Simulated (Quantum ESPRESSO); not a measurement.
## Run report: Cr2C, band-structure run (part 1 of 2)

System: Cr2C (P-3m1, 3 atoms in the cell).
Method: Kohn-Sham DFT of a periodic cell, LDA, GBRV 1.5 LDA, spin-polarised (Quantum ESPRESSO 7.5).

The structure derives from a Materials Project entry.

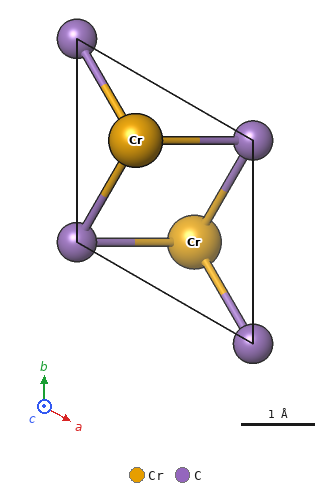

*The structure as given in the input (ball-and-stick view of the cell of the calculation, along the c axis).*

Near neighbours in the crystal (not all of them lie inside the picture): Cr has 3 C at 1.95 Å; C has 6 Cr at 1.95 Å.

The input:
```
&CONTROL
  calculation = 'scf'
  prefix = 'pwscf'
  outdir = './tmp'
  pseudo_dir = './pseudo'
  tprnfor = .true.
  tstress = .true.
  disk_io = 'low'
/
&SYSTEM
  ibrav = 0
  celldm(1) = 8
  nat = 3
  ntyp = 2
  ecutwfc = 45
  ecutrho = 360
  nbnd = 27
  occupations = 'smearing'
  smearing = 'fd'
  degauss = 0.00367493
  nspin = 2
  starting_magnetization(1) = 0.2143
  starting_magnetization(2) = 0
/
&ELECTRONS
  conv_thr = 6d-10
  electron_maxstep = 120
  mixing_beta = 0.3
/
ATOMIC_SPECIES
Cr    51.9961 cr_lda_v1.5.uspp.F.UPF
C     12.0110 c_lda_v1.2.uspp.F.UPF
CELL_PARAMETERS alat
  0.6650740347443   0.0000000000000   0.0000000000000
 -0.3325370173722   0.5759710094892   0.0000000000000
  0.0000000000000   0.0000000000000   0.9994090549507
ATOMIC_POSITIONS crystal
Cr     0.3333333333    0.6666666667    0.7532927000
Cr     0.6666666667    0.3333333333    0.2467073000
C      0.0000000000    0.0000000000    0.5000000000
K_POINTS automatic
11 11 6 0 0 0
```

File bands.in:
```
&CONTROL
  calculation = 'bands'
  prefix = 'pwscf'
  outdir = './tmp'
  pseudo_dir = './pseudo'
  disk_io = 'low'
  verbosity = 'high'
/
&SYSTEM
  ibrav = 0
  celldm(1) = 8
  nat = 3
  ntyp = 2
  ecutwfc = 45
  ecutrho = 360
  nbnd = 27
  occupations = 'smearing'
  smearing = 'fd'
  degauss = 0.00367493
  nspin = 2
  starting_magnetization(1) = 0.2143
  starting_magnetization(2) = 0
/
&ELECTRONS
  conv_thr = 1d-08
  electron_maxstep = 120
  mixing_beta = 0.3
  diago_full_acc = .true.
  startingwfc = 'random'
/
ATOMIC_SPECIES
Cr    51.9961 cr_lda_v1.5.uspp.F.UPF
C     12.0110 c_lda_v1.2.uspp.F.UPF
CELL_PARAMETERS alat
  0.6650740347443   0.0000000000000   0.0000000000000
 -0.3325370173722   0.5759710094892   0.0000000000000
  0.0000000000000   0.0000000000000   0.9994090549507
ATOMIC_POSITIONS crystal
Cr     0.3333333333    0.6666666667    0.7532927000
Cr     0.6666666667    0.3333333333    0.2467073000
C      0.0000000000    0.0000000000    0.5000000000
K_POINTS crystal
60
 0.0000000000  0.0000000000  0.0000000000 1
 0.0714285714  0.0000000000  0.0000000000 1
 0.1428571429  0.0000000000  0.0000000000 1
 0.2142857143  0.0000000000  0.0000000000 1
 0.2857142857  0.0000000000  0.0000000000 1
 0.3571428571  0.0000000000  0.0000000000 1
 0.4285714286  0.0000000000  0.0000000000 1
 0.5000000000  0.0000000000  0.0000000000 1
 0.4583333333  0.0833333333  0.0000000000 1
 0.4166666667  0.1666666667  0.0000000000 1
 0.3750000000  0.2500000000  0.0000000000 1
 0.3333333333  0.3333333333  0.0000000000 1
 0.2962962963  0.2962962963  0.0000000000 1
 0.2592592593  0.2592592593  0.0000000000 1
 0.2222222222  0.2222222222  0.0000000000 1
 0.1851851852  0.1851851852  0.0000000000 1
 0.1481481481  0.1481481481  0.0000000000 1
 0.1111111111  0.1111111111  0.0000000000 1
 0.0740740741  0.0740740741  0.0000000000 1
 0.0370370370  0.0370370370  0.0000000000 1
 0.0000000000  0.0000000000  0.0000000000 1
 0.0000000000  0.0000000000  0.1250000000 1
 0.0000000000  0.0000000000  0.2500000000 1
 0.0000000000  0.0000000000  0.3750000000 1
 0.0000000000  0.0000000000  0.5000000000 1
 0.0625000000  0.0000000000  0.5000000000 1
 0.1250000000  0.0000000000  0.5000000000 1
 0.1875000000  0.0000000000  0.5000000000 1
 0.2500000000  0.0000000000  0.5000000000 1
 0.3125000000  0.0000000000  0.5000000000 1
 0.3750000000  0.0000000000  0.5000000000 1
 0.4375000000  0.0000000000  0.5000000000 1
 0.5000000000  0.0000000000  0.5000000000 1
 0.4666666667  0.0666666667  0.5000000000 1
 0.4333333333  0.1333333333  0.5000000000 1
 0.4000000000  0.2000000000  0.5000000000 1
 0.3666666667  0.2666666667  0.5000000000 1
 0.3333333333  0.3333333333  0.5000000000 1
 0.3030303030  0.3030303030  0.5000000000 1
 0.2727272727  0.2727272727  0.5000000000 1
 0.2424242424  0.2424242424  0.5000000000 1
 0.2121212121  0.2121212121  0.5000000000 1
 0.1818181818  0.1818181818  0.5000000000 1
 0.1515151515  0.1515151515  0.5000000000 1
 0.1212121212  0.1212121212  0.5000000000 1
 0.0909090909  0.0909090909  0.5000000000 1
 0.0606060606  0.0606060606  0.5000000000 1
 0.0303030303  0.0303030303  0.5000000000 1
 0.0000000000  0.0000000000  0.5000000000 1
 0.5000000000  0.0000000000  0.5000000000 1
 0.5000000000  0.0000000000  0.4000000000 1
 0.5000000000  0.0000000000  0.3000000000 1
 0.5000000000  0.0000000000  0.2000000000 1
 0.5000000000  0.0000000000  0.1000000000 1
 0.5000000000  0.0000000000  0.0000000000 1
 0.3333333333  0.3333333333  0.0000000000 1
 0.3333333333  0.3333333333  0.1250000000 1
 0.3333333333  0.3333333333  0.2500000000 1
 0.3333333333  0.3333333333  0.3750000000 1
 0.3333333333  0.3333333333  0.5000000000 1
```

Machine: 2 threads of Arm Neoverse V1, 24 GiB of memory available, shared host.

Run as:
```bash
OMP_NUM_THREADS=1 mpirun -n 2 pw.x -nk 2 -in pw.in > pw.out
OMP_NUM_THREADS=1 mpirun -n 2 pw.x -nk 2 -in bands.in > bands.out
```

The program's output:
```
This program is part of the open-source Quantum ESPRESSO suite
     for quantum simulation of materials; please cite
         "P. Giannozzi et al., J. Phys.:Condens. Matter 21 395502 (2009);
         "P. Giannozzi et al., J. Phys.:Condens. Matter 29 465901 (2017);
         "P. Giannozzi et al., J. Chem. Phys. 152 154105 (2020);
          URL
     in publications or presentations arising from this work. More details at

     Message from routine setup:
     using ibrav=0 with symmetry is DISCOURAGED, use correct ibrav instead

     K-points division:     npool     =       2
     Subspace diagonalization in iterative solution of the eigenvalue problem:
     a serial algorithm will be used

     G-vector sticks info
     --------------------
     sticks:   dense  smooth     PW     G-vecs:    dense   smooth      PW
     Sum         703     349    109                22519     8003    1423

     Using Slab Decomposition

     bravais-lattice index     =            0
     lattice parameter (alat)  =       8.0000  a.u.
     unit-cell volume          =     196.0125 (a.u.)^3
     number of atoms/cell      =            3
     number of atomic types    =            2
     number of electrons       =        32.00
     number of Kohn-Sham states=           27
     kinetic-energy cutoff     =      45.0000  Ry
     charge density cutoff     =     360.0000  Ry
     scf convergence threshold =      6.0E-10
     mixing beta               =       0.3000
     number of iterations used =            8  plain     mixing
     Exchange-correlation= SLA  PZ   NOGX NOGC
                           (   1   1   0   0   0   0   0)

     celldm(1)=   8.000000  celldm(2)=   0.000000  celldm(3)=   0.000000
     celldm(4)=   0.000000  celldm(5)=   0.000000  celldm(6)=   0.000000

     crystal axes: (cart. coord. in units of alat)
               a(1) = (   0.665074   0.000000   0.000000 )
               a(2) = (  -0.332537   0.575971   0.000000 )
               a(3) = (   0.000000   0.000000   0.999409 )

     reciprocal axes: (cart. coord. in units 2 pi/alat)
               b(1) = (  1.503592  0.868099 -0.000000 )
               b(2) = (  0.000000  1.736198  0.000000 )
               b(3) = (  0.000000 -0.000000  1.000591 )

     PseudoPot. # 1 for Cr read from file:
     cr_lda_v1.5.uspp.F.UPF
     Pseudo is Ultrasoft + core correction, Zval = 14.0
     Generated by new atomic code, or converted to UPF format
     Using radial grid of  857 points,  6 beta functions with:
                l(1) =   0
                l(2) =   0
                l(3) =   1
                l(4) =   1
                l(5) =   2
                l(6) =   2
     Q(r) pseudized with  8 coefficients,  rinner =    0.950   0.950   0.950
                                                       0.950   0.950

     PseudoPot. # 2 for C  read from file:
     c_lda_v1.2.uspp.F.UPF
     Pseudo is Ultrasoft + core correction, Zval =  4.0
     Generated by new atomic code, or converted to UPF format
     Using radial grid of  721 points,  4 beta functions with:
                l(1) =   0
                l(2) =   0
                l(3) =   1
                l(4) =   1
     Q(r) pseudized with  8 coefficients,  rinner =    1.100   1.100   1.100

     atomic species   valence    mass     pseudopotential
     Cr               14.00    51.99610     Cr( 1.00)
     C                 4.00    12.01100     C ( 1.00)

     Starting magnetic structure
     atomic species   magnetization
     Cr              0.214
     C               0.000

     12 Sym. Ops., with inversion, found

   Cartesian axes

     site n.     atom                  positions (alat units)
         1        Cr     tau(   1) = (  -0.0000000   0.3839807   0.7528475  )
         2        Cr     tau(   2) = (   0.3325370   0.1919903   0.2465615  )
         3        C      tau(   3) = (   0.0000000   0.0000000   0.4997045  )

     number of k points=    84  Fermi-Dirac smearing, width (Ry)=  0.0037
                       cart. coord. in units 2pi/alat
        k(    1) = (   0.0000000   0.0000000   0.0000000), wk =   0.0013774
        k(    2) = (   0.0000000   0.0000000   0.1667652), wk =   0.0027548
        k(    3) = (   0.0000000   0.0000000   0.3335304), wk =   0.0027548
        k(    4) = (   0.0000000   0.0000000  -0.5002956), wk =   0.0013774
        k(    5) = (   0.0000000   0.1578362   0.0000000), wk =   0.0082645
        k(    6) = (   0.0000000   0.1578362   0.1667652), wk =   0.0082645
        k(    7) = (   0.0000000   0.1578362   0.3335304), wk =   0.0082645
        k(    8) = (   0.0000000   0.1578362  -0.5002956), wk =   0.0082645
        k(    9) = (   0.0000000   0.3156725   0.0000000), wk =   0.0082645
        k(   10) = (   0.0000000   0.3156725   0.1667652), wk =   0.0082645
        k(   11) = (   0.0000000   0.3156725   0.3335304), wk =   0.0082645
        k(   12) = (   0.0000000   0.3156725  -0.5002956), wk =   0.0082645
        k(   13) = (   0.0000000   0.4735087   0.0000000), wk =   0.0082645
        k(   14) = (   0.0000000   0.4735087   0.1667652), wk =   0.0082645
        k(   15) = (   0.0000000   0.4735087   0.3335304), wk =   0.0082645
        k(   16) = (   0.0000000   0.4735087  -0.5002956), wk =   0.0082645
        k(   17) = (   0.0000000   0.6313449   0.0000000), wk =   0.0082645
        k(   18) = (   0.0000000   0.6313449   0.1667652), wk =   0.0082645
        k(   19) = (   0.0000000   0.6313449   0.3335304), wk =   0.0082645
        k(   20) = (   0.0000000   0.6313449  -0.5002956), wk =   0.0082645
        k(   21) = (   0.0000000   0.7891811   0.0000000), wk =   0.0082645
        k(   22) = (   0.0000000   0.7891811   0.1667652), wk =   0.0082645
        k(   23) = (   0.0000000   0.7891811   0.3335304), wk =   0.0082645
        k(   24) = (   0.0000000   0.7891811  -0.5002956), wk =   0.0082645
        k(   25) = (   0.1366902   0.2367543   0.0000000), wk =   0.0082645
        k(   26) = (   0.1366902   0.2367543   0.1667652), wk =   0.0165289
        k(   27) = (   0.1366902   0.2367543   0.3335304), wk =   0.0165289
        k(   28) = (   0.1366902   0.2367543  -0.5002956), wk =   0.0082645
        k(   29) = (   0.1366902   0.3945906   0.0000000), wk =   0.0165289
        k(   30) = (   0.1366902   0.3945906   0.1667652), wk =   0.0165289
        k(   31) = (   0.1366902   0.3945906   0.3335304), wk =   0.0165289
        k(   32) = (   0.1366902   0.3945906  -0.5002956), wk =   0.0165289
        k(   33) = (   0.1366902   0.5524268   0.0000000), wk =   0.0165289
        k(   34) = (   0.1366902   0.5524268   0.1667652), wk =   0.0165289
        k(   35) = (   0.1366902   0.5524268   0.3335304), wk =   0.0165289
        k(   36) = (   0.1366902   0.5524268  -0.5002956), wk =   0.0165289
        k(   37) = (   0.1366902   0.7102630   0.0000000), wk =   0.0165289
        k(   38) = (   0.1366902   0.7102630   0.1667652), wk =   0.0165289
        k(   39) = (   0.1366902   0.7102630   0.3335304), wk =   0.0165289
        k(   40) = (   0.1366902   0.7102630  -0.5002956), wk =   0.0165289
        k(   41) = (   0.1366902   0.8680992   0.0000000), wk =   0.0082645
        k(   42) = (   0.1366902   0.8680992   0.1667652), wk =   0.0165289
        k(   43) = (   0.1366902   0.8680992   0.3335304), wk =   0.0165289
        k(   44) = (   0.1366902   0.8680992  -0.5002956), wk =   0.0082645
        k(   45) = (   0.2733804   0.4735087   0.0000000), wk =   0.0082645
        k(   46) = (   0.2733804   0.4735087   0.1667652), wk =   0.0165289
        k(   47) = (   0.2733804   0.4735087   0.3335304), wk =   0.0165289
        k(   48) = (   0.2733804   0.4735087  -0.5002956), wk =   0.0082645
        k(   49) = (   0.2733804   0.6313449   0.0000000), wk =   0.0165289
        k(   50) = (   0.2733804   0.6313449   0.1667652), wk =   0.0165289
        k(   51) = (   0.2733804   0.6313449   0.3335304), wk =   0.0165289
        k(   52) = (   0.2733804   0.6313449  -0.5002956), wk =   0.0165289
        k(   53) = (   0.2733804   0.7891811   0.0000000), wk =   0.0165289
        k(   54) = (   0.2733804   0.7891811   0.1667652), wk =   0.0165289
        k(   55) = (   0.2733804   0.7891811   0.3335304), wk =   0.0165289
        k(   56) = (   0.2733804   0.7891811  -0.5002956), wk =   0.0165289
        k(   57) = (   0.4100705   0.7102630   0.0000000), wk =   0.0082645
        k(   58) = (   0.4100705   0.7102630   0.1667652), wk =   0.0165289
        k(   59) = (   0.4100705   0.7102630   0.3335304), wk =   0.0165289
        k(   60) = (   0.4100705   0.7102630  -0.5002956), wk =   0.0082645
        k(   61) = (   0.4100705   0.8680992   0.0000000), wk =   0.0082645
        k(   62) = (   0.4100705   0.8680992   0.1667652), wk =   0.0165289
        k(   63) = (   0.4100705   0.8680992   0.3335304), wk =   0.0165289
        k(   64) = (   0.4100705   0.8680992  -0.5002956), wk =   0.0082645
        k(   65) = (   0.0000000   0.1578362  -0.1667652), wk =   0.0082645
        k(   66) = (   0.0000000   0.1578362  -0.3335304), wk =   0.0082645
        k(   67) = (   0.0000000   0.3156725  -0.1667652), wk =   0.0082645
        k(   68) = (   0.0000000   0.3156725  -0.3335304), wk =   0.0082645
        k(   69) = (   0.0000000   0.4735087  -0.1667652), wk =   0.0082645
        k(   70) = (   0.0000000   0.4735087  -0.3335304), wk =   0.0082645
        k(   71) = (   0.0000000   0.6313449  -0.1667652), wk =   0.0082645
```

The LDA band structure behind this (3 atoms in its input) needed 77 s on 2 MPI ranks of Arm Neoverse V1. The machine was shared with other jobs, which can slow a run.
